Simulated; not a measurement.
# Molecular dynamics, with input and output: Si$_{2}$SbH$_{6}$Cl (part 1 of 2)

The run: molecular dynamics of Si$_{2}$SbH$_{6}$Cl, SMILES [SiH3][Sb]([SiH3])[Cl]. Method and program: RKS r2SCAN/def2-SVP.

The geometry comes from this level: PBE0-D4/def2-TZVP. Figures and captions count atoms from 1; the log counts them from 0 in places.

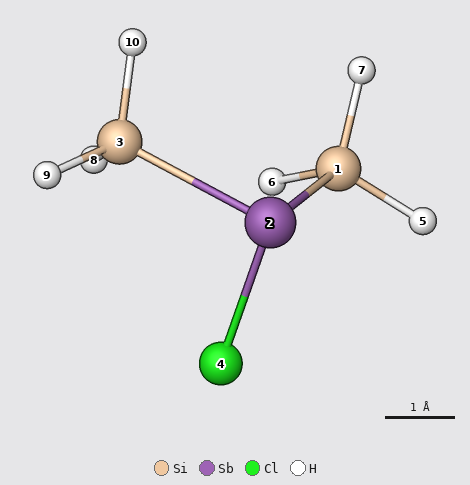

Fig. 1: The starting structure (ball-and-stick view, seen at a tilt; atoms are numbered from 1 in the order of the input). Sticks mark near contacts. Bond lengths as drawn: Cl–Sb 2.38 Å, H–Si 1.48 to 1.49 Å and Sb–Si 2.58 Å.

### Input file
```yaml
crystal:
  periodic: [false, false, false]
  atoms:
    - {symbol: Si, position_ang: [-1.235313, 1.220562, -0.587844]}
    - {symbol: Sb, position_ang: [0.494221, -0.443862, -1.531222]}
    - {symbol: Si, position_ang: [1.467979, -0.756595, 0.836375]}
    - {symbol: Cl, position_ang: [-0.981596, -2.295765, -1.300151]}
    - {symbol: H, position_ang: [-2.301991, 1.434604, -1.598602]}
    - {symbol: H, position_ang: [-1.825505, 0.703917, 0.672354]}
    - {symbol: H, position_ang: [-0.540636, 2.511627, -0.329142]}
    - {symbol: H, position_ang: [0.379562, -0.906740, 1.834472]}
    - {symbol: H, position_ang: [2.336936, -1.960776, 0.846621]}
    - {symbol: H, position_ang: [2.289441, 0.442028, 1.160139]}
basis:
  gaussian: {orbitals: def2-SVP}
hamiltonian: {xc: {name: r2SCAN}}
md: {timestep: 1 fs, n_steps: 20, ensemble: nvt_langevin, temperature: 300, initial_velocities: maxwell_boltzmann, friction: 0.01, seed: 744}
```

Machine: 4 threads of Arm Neoverse V1, 23 GiB of memory available, shared host.

Run as:
```bash
dft run in.yaml --threads 4 --pin off --events-out ev --progress --plain --max-ram 10444MiB
```

### What the program printed
```
Functional definition: r2SCAN
  name "r2SCAN"
  cite "Furness, Kaplan, Ning, Perdew & Sun, J. Phys. Chem. Lett. 11, 8208 (2020) doi:10.1021/acs.jpclett.0c02405"
  cite "Furness, Kaplan, Ning, Perdew & Sun, J. Phys. Chem. Lett. 11, 9248 (2020) doi:10.1021/acs.jpclett.0c03077"
  parent r2scan
  parameter k0 = 0.174
  parameter k1 = 0.065
  parameter a1 = 4.9479
  exchange = r2scan_x(k0 = k0, k1 = k1, a1 = a1)
  correlation = r2scan_c
1251 factors; their error is unknown
mean field evaluation 1: about -34904.6086 eV, gradient 1.7e1 eV
mean field evaluation 2: about -34903.8574 eV, gradient 2.3e1 eV
mean field evaluation 4: about -34905.7128 eV, gradient 1.3e0 eV
mean field evaluation 8: about -34905.6374 eV, gradient 2.9e-2 eV
mean field -34905.63743499 eV, -1282.7585158451 hartree, gradient 8.0e-5 eV, S^2 0.000000; 0 other end points of the search recorded, 0 dependent functions left out
the calculation of the forces begins
reference -34905.63744575 eV, -1282.7585162405 hartree; 37, 37 occupied and 73, 73 virtual orbitals, 1251 factors
md step     0: t =     0.00 fs  T =   270.0 K  F+E_penalty+E_count = -34905.63743499 eV  E_kin = 0.349002 eV  (26 SCF iters)
these checks for a lower state are left out or cut short: starts, cluster_reference, orbital_swaps, neighbouring_geometries, increment
1251 factors; their error is unknown
mean field evaluation 16: about -34905.7077 eV, gradient 5.2e-3 eV
mean field -34905.62511837 eV, -1282.7580632176 hartree, gradient 8.7e-6 eV, S^2 0.000000; 0 other end points of the search recorded, 0 dependent functions left out
[... from here on the field's lines of each further geometry are left out, up to the last ...]
md step     1: t =     1.00 fs  T =   274.3 K  F+E_penalty+E_count = -34905.62511837 eV  E_kin = 0.354611 eV  (31 SCF iters)
md step     2: t =     2.00 fs  T =   236.5 K  F+E_penalty+E_count = -34905.59412286 eV  E_kin = 0.305740 eV  (30 SCF iters)
md step     3: t =     3.00 fs  T =   207.0 K  F+E_penalty+E_count = -34905.56567634 eV  E_kin = 0.267606 eV  (31 SCF iters)
md step     4: t =     4.00 fs  T =   204.3 K  F+E_penalty+E_count = -34905.54827642 eV  E_kin = 0.264056 eV  (31 SCF iters)
md step     5: t =     5.00 fs  T =   191.4 K  F+E_penalty+E_count = -34905.54386630 eV  E_kin = 0.247347 eV  (31 SCF iters)
md step     6: t =     6.00 fs  T =   201.8 K  F+E_penalty+E_count = -34905.54850327 eV  E_kin = 0.260818 eV  (31 SCF iters)
md step     7: t =     7.00 fs  T =   196.0 K  F+E_penalty+E_count = -34905.55427301 eV  E_kin = 0.253357 eV  (30 SCF iters)
md step     8: t =     8.00 fs  T =   187.3 K  F+E_penalty+E_count = -34905.55542878 eV  E_kin = 0.242042 eV  (31 SCF iters)
md step     9: t =     9.00 fs  T =   187.1 K  F+E_penalty+E_count = -34905.54594330 eV  E_kin = 0.241850 eV  (31 SCF iters)
md step    10: t =    10.00 fs  T =   153.4 K  F+E_penalty+E_count = -34905.52586514 eV  E_kin = 0.198256 eV  (31 SCF iters)
md step    11: t =    11.00 fs  T =   152.7 K  F+E_penalty+E_count = -34905.50616178 eV  E_kin = 0.197385 eV  (31 SCF iters)
md step    12: t =    12.00 fs  T =   151.8 K  F+E_penalty+E_count = -34905.49917470 eV  E_kin = 0.196212 eV  (30 SCF iters)
md step    13: t =    13.00 fs  T =   149.9 K  F+E_penalty+E_count = -34905.50937988 eV  E_kin = 0.193808 eV  (30 SCF iters)
md step    14: t =    14.00 fs  T =   152.6 K  F+E_penalty+E_count = -34905.52152487 eV  E_kin = 0.197223 eV  (30 SCF iters)
md step    15: t =    15.00 fs  T =   150.6 K  F+E_penalty+E_count = -34905.52275209 eV  E_kin = 0.194645 eV  (31 SCF iters)
md step    16: t =    16.00 fs  T =   144.4 K  F+E_penalty+E_count = -34905.51357556 eV  E_kin = 0.186712 eV  (30 SCF iters)
md step    17: t =    17.00 fs  T =   139.4 K  F+E_penalty+E_count = -34905.49988100 eV  E_kin = 0.180127 eV  (27 SCF iters)
md step    18: t =    18.00 fs  T =   146.7 K  F+E_penalty+E_count = -34905.49338776 eV  E_kin = 0.189658 eV  (31 SCF iters)
md step    19: t =    19.00 fs  T =   178.5 K  F+E_penalty+E_count = -34905.49659844 eV  E_kin = 0.230711 eV  (31 SCF iters)
the calculation of the forces begins
reference -34905.50201230 eV, -1282.7535391529 hartree; 37, 37 occupied and 73, 73 virtual orbitals, 1251 factors
1251 factors; their error is unknown
mean field -34905.50200153 eV, -1282.7535387573 hartree, gradient 1.1e-5 eV, S^2 0.000000; 1 other end points of the search recorded, 0 dependent functions left out
the calculation of the forces begins
reference -34905.50201230 eV, -1282.7535391529 hartree; 37, 37 occupied and 73, 73 virtual orbitals, 1251 factors
md step    20: t =    20.00 fs  T =   168.6 K  F+E_penalty+E_count = -34905.50200153 eV  E_kin = 0.217876 eV  (28 SCF iters)
```

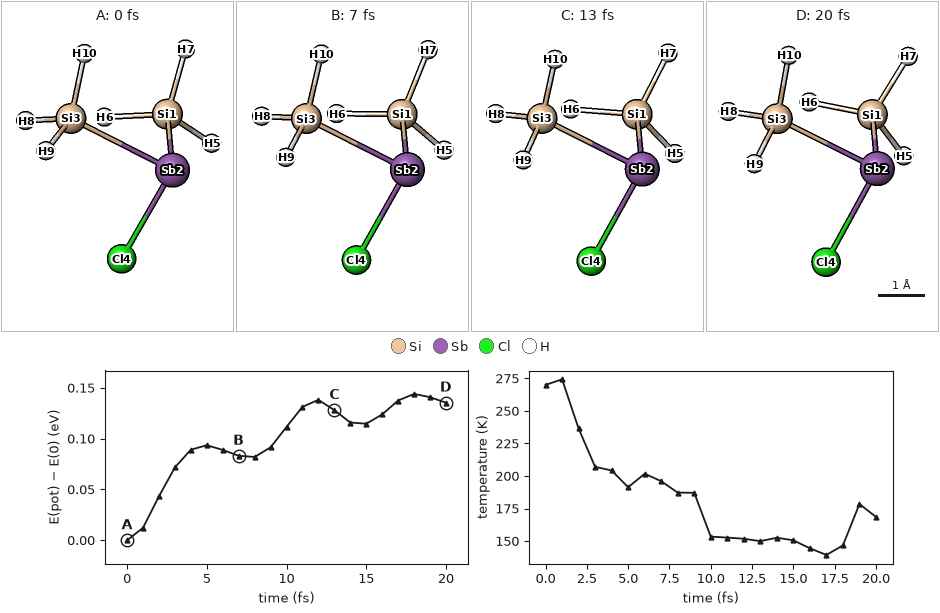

Fig. 2: Frames of the molecular dynamics (ball-and-stick, seen at a tilt) above the curves, on which the letters mark them. The trajectory kept here has 21 frames over 20 fs. The temperature starts at 270 K, ranges from 139 to 274 K and averages 154 K over the second half. The potential energy ends 0.135 eV above its first value. After an unweighted best fit of the last frame on the first, the root-mean-square displacement is 0.23 Å.

```
Total energy: -34905.50201230 eV, -1282.7535391529 hartree
Atom 0 at    -1.236172     1.197496    -0.569244 Å, force    -0.190854     0.183788    -0.562479 eV/Å
Atom 1 at     0.504150    -0.424475    -1.514186 Å, force    -0.454596    -0.365234    -0.574049 eV/Å
Atom 2 at     1.458637    -0.754477     0.798098 Å, force     1.129098    -0.514924     0.679145 eV/Å
Atom 3 at    -1.032895    -2.362696    -1.317873 Å, force     0.439726     0.584069     0.079819 eV/Å
Atom 4 at    -2.439805     1.075393    -1.435956 Å, force    -0.107480     0.021910     0.012918 eV/Å
Atom 5 at    -1.568596     0.908882     0.827671 Å, force    -0.134754    -0.088833     0.480341 eV/Å
Atom 6 at    -0.705579     2.585653    -0.701920 Å, force     0.070858     0.070340     0.061428 eV/Å
Atom 7 at     0.514114    -0.805290     1.958091 Å, force    -0.070677     0.059797    -0.170968 eV/Å
Atom 8 at     2.118069    -2.127517     0.649682 Å, force    -0.132426     0.548732     0.238694 eV/Å
Atom 9 at     2.545143     0.301555     1.105828 Å, force    -0.548894    -0.499645    -0.244849 eV/Å
Dipole moment:     0.264454     0.470061     0.036828 e Å
```

### Trajectory as extended XYZ (Å, eV, eV/Å), 21 frames, from step=0 to step=20
```
10
Properties=species:S:1:pos:R:3:forces:R:3 step=0 time_fs=0.0 energy=-34905.63743 temperature=270.0
Si   -1.2353    1.2206   -0.5878    0.0106  -0.0355  -0.0123
Sb    0.4942   -0.4439   -1.5312    0.3838   0.3415  -0.2542
Si    1.4680   -0.7566    0.8364   -0.0227  -0.0113  -0.0297
Cl   -0.9816   -2.2958   -1.3002   -0.3219  -0.3839   0.0777
H    -2.3020    1.4346   -1.5986   -0.1039   0.0199  -0.0895
H    -1.8255    0.7039    0.6724   -0.0684  -0.0382   0.1200
H    -0.5406    2.5116   -0.3291    0.0537   0.1313   0.0294
H     0.3796   -0.9067    1.8345   -0.0935  -0.0197   0.1066
H     2.3369   -1.9608    0.8466    0.0787  -0.1137   0.0068
H     2.2894    0.4420    1.1601    0.0836   0.1097   0.0450
10
Properties=species:S:1:pos:R:3:forces:R:3 step=1 time_fs=1.0 energy=-34905.62512 temperature=274.3
Si   -1.2348    1.2196   -0.5865    0.1009  -0.1603  -0.2414
Sb    0.4950   -0.4431   -1.5306    0.3479   0.3122  -0.2764
Si    1.4671   -0.7548    0.8338    0.3319   0.0604   0.1232
Cl   -0.9851   -2.2982   -1.3000   -0.2778  -0.3216   0.0833
H    -2.2993    1.4088   -1.5941   -0.2153   0.0370  -0.1673
H    -1.8025    0.7073    0.6677   -0.1891  -0.1277   0.3716
H    -0.5579    2.5101   -0.3517    0.1670   0.3312   0.0771
H     0.3695   -0.8933    1.8390    0.0830  -0.0045   0.0018
H     2.3380   -1.9801    0.8187   -0.1290   0.1387   0.0624
H     2.3338    0.4492    1.1516   -0.2196  -0.2652  -0.0342
10
Properties=species:S:1:pos:R:3:forces:R:3 step=2 time_fs=2.0 energy=-34905.59412 temperature=236.5
Si   -1.2344    1.2189   -0.5853    0.1321  -0.2433  -0.4008
Sb    0.4959   -0.4421   -1.5301    0.3039   0.2806  -0.2938
Si    1.4659   -0.7528    0.8314    0.6064   0.1231   0.2303
Cl   -0.9884   -2.3012   -1.2996   -0.2303  -0.2571   0.0876
H    -2.2990    1.3827   -1.5937   -0.2650   0.0461  -0.1804
H    -1.7832    0.7101    0.6697   -0.2521  -0.1648   0.5057
H    -0.5692    2.5117   -0.3747    0.2227   0.4460   0.1042
H     0.3599   -0.8782    1.8436    0.2402   0.0011  -0.0911
H     2.3358   -1.9957    0.7893   -0.2801   0.3189   0.1274
H     2.3757    0.4533    1.1426   -0.4779  -0.5505  -0.0890
10
Properties=species:S:1:pos:R:3:forces:R:3 step=3 time_fs=3.0 energy=-34905.56568 temperature=207.0
Si   -1.2341    1.2183   -0.5841    0.1444  -0.1924  -0.5118
Sb    0.4965   -0.4411   -1.5296    0.2577   0.2492  -0.3112
Si    1.4645   -0.7509    0.8288    0.7998   0.1548   0.2843
Cl   -0.9915   -2.3044   -1.2991   -0.1846  -0.1945   0.0905
H    -2.3012    1.3591   -1.5977   -0.2432   0.0466  -0.1196
H    -1.7664    0.7108    0.6760   -0.2743  -0.1574   0.5437
H    -0.5744    2.5210   -0.3963    0.1857   0.3898   0.1051
H     0.3545   -0.8625    1.8486    0.3519  -0.0011  -0.1567
H     2.3303   -2.0071    0.7614   -0.3756   0.4286   0.1900
H     2.4116    0.4524    1.1310   -0.6619  -0.7237  -0.1143
10
Properties=species:S:1:pos:R:3:forces:R:3 step=4 time_fs=4.0 energy=-34905.54828 temperature=204.3
Si   -1.2340    1.2175   -0.5828    0.1196  -0.0439  -0.5933
Sb    0.4970   -0.4400   -1.5290    0.2100   0.2177  -0.3307
Si    1.4632   -0.7489    0.8261    0.9742   0.1612   0.2685
Cl   -0.9946   -2.3078   -1.2992   -0.1401  -0.1335   0.0927
H    -2.3072    1.3366   -1.6047   -0.1518   0.0410   0.0099
H    -1.7509    0.7112    0.6870   -0.2645  -0.1157   0.4985
H    -0.5771    2.5368   -0.4175    0.0858   0.2063   0.0918
H     0.3563   -0.8462    1.8518    0.3760  -0.0131  -0.1588
H     2.3228   -2.0149    0.7371   -0.4313   0.4873   0.2425
H     2.4407    0.4467    1.1180   -0.7777  -0.8073  -0.1211
10
Properties=species:S:1:pos:R:3:forces:R:3 step=5 time_fs=5.0 energy=-34905.54387 temperature=191.4
Si   -1.2343    1.2166   -0.5817    0.0452   0.0947  -0.5707
Sb    0.4975   -0.4391   -1.5284    0.1607   0.1875  -0.3485
Si    1.4623   -0.7472    0.8234    1.0796   0.1427   0.2047
Cl   -0.9976   -2.3113   -1.2997   -0.0970  -0.0742   0.0941
H    -2.3169    1.3144   -1.6103   -0.0415   0.0352   0.1542
H    -1.7362    0.7109    0.7049   -0.2118  -0.0318   0.3358
H    -0.5820    2.5557   -0.4380   -0.0239  -0.0128   0.0782
H     0.3638   -0.8289    1.8545    0.3426  -0.0335  -0.1232
H     2.3127   -2.0196    0.7151   -0.4452   0.4936   0.2867
H     2.4597    0.4361    1.1047   -0.8086  -0.8014  -0.1114
10
Properties=species:S:1:pos:R:3:forces:R:3 step=6 time_fs=6.0 energy=-34905.54850 temperature=201.8
Si   -1.2345    1.2155   -0.5810   -0.0342   0.2123  -0.4376
Sb    0.4982   -0.4384   -1.5278    0.1095   0.1572  -0.3649
Si    1.4618   -0.7462    0.8211    1.0762   0.0949   0.1246
Cl   -1.0005   -2.3149   -1.3004   -0.0548  -0.0169   0.0943
H    -2.3269    1.2933   -1.6128    0.0449   0.0326   0.2715
H    -1.7219    0.7109    0.7284   -0.1327   0.0790   0.0868
H    -0.5878    2.5758   -0.4584   -0.1295  -0.2412   0.0691
H     0.3746   -0.8145    1.8580    0.2821  -0.0509  -0.0765
H     2.2975   -2.0220    0.6954   -0.4093   0.4407   0.3182
H     2.4694    0.4193    1.0921   -0.7523  -0.7078  -0.0855
```

Cost: the run behind this (10 atoms in its input) took 71 s of wall time on 4 threads of Arm Neoverse V1. The machine was shared, and the program was a development build.
